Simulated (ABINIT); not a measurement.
Two runs on In2O3 (R-3c).

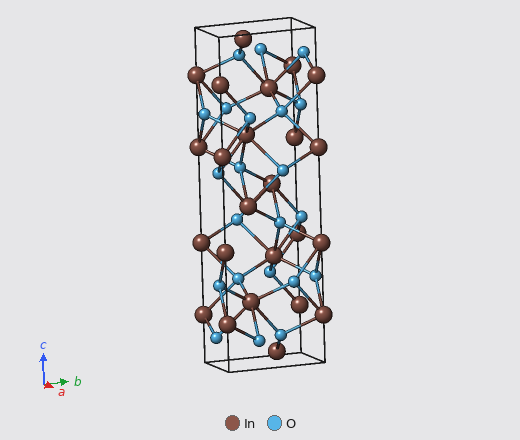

The structure (indium brown, oxygen blue). Some periodic images of atoms are drawn too.

The structure is trigonal, space group R-3c (No. 167). Conventional cell: a = 5.487 Å, b = 5.487 Å, c = 14.510 Å, α = 90.00°, β = 90.00°, γ = 120.00°. Nearest to In lie 6 O at 2.12 to 2.26 Å. O has 4 In at 2.12 to 2.26 Å nearest. Farther neighbours and most contacts between anions are not listed.

```
In O
1.0
     2.74350    1.58396    4.83667
    -2.74350    1.58396    4.83667
     0.00000   -3.16792    4.83667
In O
4 6
Direct
  0.35731 0.35731 0.35731
  0.14269 0.14269 0.14269
  0.64269 0.64269 0.64269
  0.85731 0.85731 0.85731
  0.54800 0.95200 0.25000
  0.25000 0.54800 0.95200
  0.95200 0.25000 0.54800
  0.45200 0.04800 0.75000
  0.75000 0.45200 0.04800
  0.04800 0.75000 0.45200
```

The cell and positions come from the Crystallography Open Database and are kept as given unless a step says otherwise. This is not the form that In2O3 usually takes at ambient conditions.

The first (ABINIT, G0W0 on LDA, norm-conserving files, 2×2×2 mesh, 132 bands, screening to 50.3 eV, Godby-Needs plasmon pole) moved the gap on the mesh from 1.23 eV to 2.42 eV.

Q: What gap does the second give (ABINIT, G0W0 on LDA, norm-conserving files, 2×2×2 mesh, 234 bands, screening to 90.6 eV, Godby-Needs plasmon pole)?

2.29 eV, that is −0.13 eV from the first. More bands and a higher cutoff deepen the correlation part, unequally for the two edges.

The 2×2×2 mesh is coarse for this cell, which bears on the long-range parts of exchange and screening.

The many-body steps are scalar-relativistic: spin-orbit coupling is not in them.

Measured cost of this study's runs, whether or not they are used above (ABINIT, LDA, In2O3, 10 atoms, cutoff 42 Ha), all on 4 MPI ranks of Arm Neoverse N1, shared host:

| run | k-mesh | bands | screening cutoff | frequencies | wall time |
| --- | --- | --- | --- | --- | --- |
| SCF | 4×4×4 | – | – | – | 4 min |
| states at fixed density | 2×2×2 | 701 | – | – | 21 min |
| screening | 2×2×2 | 132 | 1.9 Ha | plasmon pole | 2.3 min |
| G0W0 self-energy | 2×2×2 | 132 | 1.9 Ha | plasmon pole | 22 s |
| screening | 2×2×2 | 234 | 3.3 Ha | plasmon pole | 6.6 min |
| G0W0 self-energy | 2×2×2 | 234 | 3.3 Ha | plasmon pole | 53 s |

Each time is that of one step. Some steps read the files of earlier runs, which need not all be listed here.

[Paths, hosts, dates, memory and timing lines, banners, echoed tables and standing remarks are left out of the program output.]

[Logs are printed without paths, hosts, clocks, repeated set-up lines and the standing remarks that a program may print on its own settings, such as how far it seeks lower states.]

[Runs of the session that timed out or met a known fault of the program may be left out.]

[Hosts, paths, dates, database ids (printed as entryN), source tags and the programs' standing remarks are cut or masked in the printed files.]

[G0W0 gaps are taken among the corrected bands and points alone; a level outside them can change the order at an edge.]

[Where the unnamed code stands beside ABINIT at settings called matched, ABINIT's density can come from a denser mesh and the files from another edition; pairs whose starting gaps differed by over 0.03 eV were left out, so agreement reads better than it is.]
